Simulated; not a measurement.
# CrTlSe₂: spin-wave dispersion

CrTlSe₂, trigonal, space group R3̄m (No. 166), a = 3.589 Å and c = 27.670 Å. Magnons computed with PBEsol with a Hubbard term (U − J = 3.5 eV on Cr, a chosen value on which the result depends), from exchange couplings between the atomic moments.

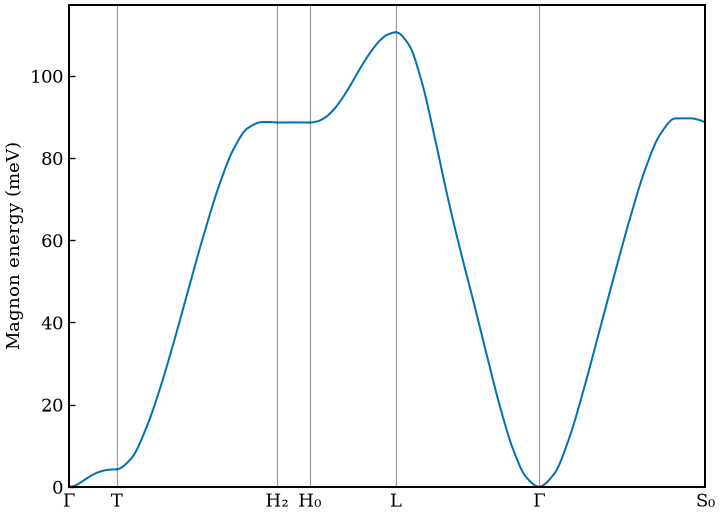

The order computed is ferromagnetic, with moments of 3.07 μB on Cr. It is the lowest of the few orders that were tried for this material, which needn't be the order found in nature. The one branch reaches up to 110.6 meV, at L. From Γ towards T the energy starts as the square of the wavevector, as it should in a ferromagnet. Spin–orbit coupling, which would open a small gap at Γ, and the damping by electron–hole excitations are left out. In a metal that damping can wash out the upper part of the spectrum.

The run says nothing on whether this crystal structure is the stable one.

Cost of the run (SCF, exchange couplings and bands, from a saved state, PBEsol+U, spin-polarised, TlCrSe2, 4 atoms, k-mesh 10×10×10, cutoff 420 eV): 20 min of wall time on 4 threads of Arm Neoverse V1, shared host. The earlier runs whose files it reads are not counted.
